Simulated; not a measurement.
Run report: CHN, single-point calculation

System: CHN.
Method: RKS PBE0-D4/def2-TZVPPD.

The geometry is one partner of a complex, in the basis of both. The input adds 5 ghost centres (basis functions without nuclei or electrons, not drawn) at the places of a partner molecule, so the energy is that in the basis of the pair. The geometry comes from this level: PBE0-D4/def2-TZVP.

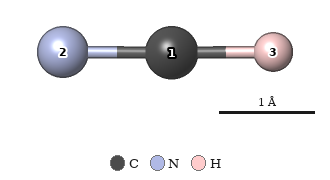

Fig. 1: The structure as given in the input (ball-and-stick view, seen on its broad side; atoms are numbered from 1 in the order of the input). Bond lengths as drawn: C–H 1.07 Å and C–N 1.15 Å.

Key numbers:

- outcome: converged
- total energy: −2540.0901 eV
- mean-field energy: −2540.0751 eV
- dispersion energy: −0.0150 eV
- SCF solution under orbital rotations: stable
- hardware: 4 threads of Intel Xeon, 163 GiB of memory available, shared host
- wall time: 0.7 s (CPU time 2.3 s)
- peak memory: 0.46 GiB

The input:
```yaml
crystal:
  periodic: [false, false, false]
  atoms:
    - {symbol: C, position_ang: [-0.311910, 0.040285, -2.154472]}
    - {symbol: N, position_ang: [0.570134, -0.690608, -2.173074]}
    - {symbol: H, position_ang: [-1.133294, 0.723445, -2.121528]}
basis:
  gaussian:
    orbitals: "def2-TZVPPD.json"
    ghost_atoms:
      - {symbol: F, position_ang: [-0.635103, -0.867999, 1.864669]}
      - {symbol: C, position_ang: [0.252672, -0.026432, 1.292041]}
      - {symbol: F, position_ang: [-0.440296, 0.979463, 0.696682]}
      - {symbol: H, position_ang: [0.884946, 0.406357, 2.071437]}
      - {symbol: H, position_ang: [0.812852, -0.564511, 0.524346]}
hamiltonian: {xc: pbe0, dispersion: d4}
```

Launched with:
```bash
dft run in.yaml --threads 4 --pin off --events-out ev --progress --plain --max-ram 9574MiB
```

Log:
```
Functional definition: PBE0
  name "PBE0"
  cite "Adamo & Barone, J. Chem. Phys. 110, 6158 (1999) doi:10.1063/1.478522"
  cite "Perdew, Burke & Ernzerhof, Phys. Rev. Lett. 77, 3865 (1996) doi:10.1103/PhysRevLett.77.3865"
  parent pbe
  parameter a = 0.25
  parameter kappa = 0.804
  parameter beta = 0.06672455060314922
  exchange = (1 - a)*pbe_x(kappa = kappa, mu = beta*pi^2/3) + a*exact_x
  correlation = pbe_c(beta = beta)
1056 factors; their error is unknown
mean field evaluation 1: about -2536.8065 eV, gradient 4.0e1 eV
mean field evaluation 2: about -2531.2075 eV, gradient 6.3e1 eV
mean field evaluation 4: about -2540.0649 eV, gradient 1.6e0 eV
mean field evaluation 8: about -2540.0751 eV, gradient 1.7e-2 eV
mean field -2540.07510305 eV, -93.3460383123 hartree, gradient 6.0e-5 eV, S^2 0.000000; 0 other end points of the search recorded, 0 dependent functions left out
reference -2540.07512817 eV, -93.3460392355 hartree; 7, 7 occupied and 235, 235 virtual orbitals, 1056 factors
Total energy: -2540.09014483 eV, -93.3465910874 hartree
```
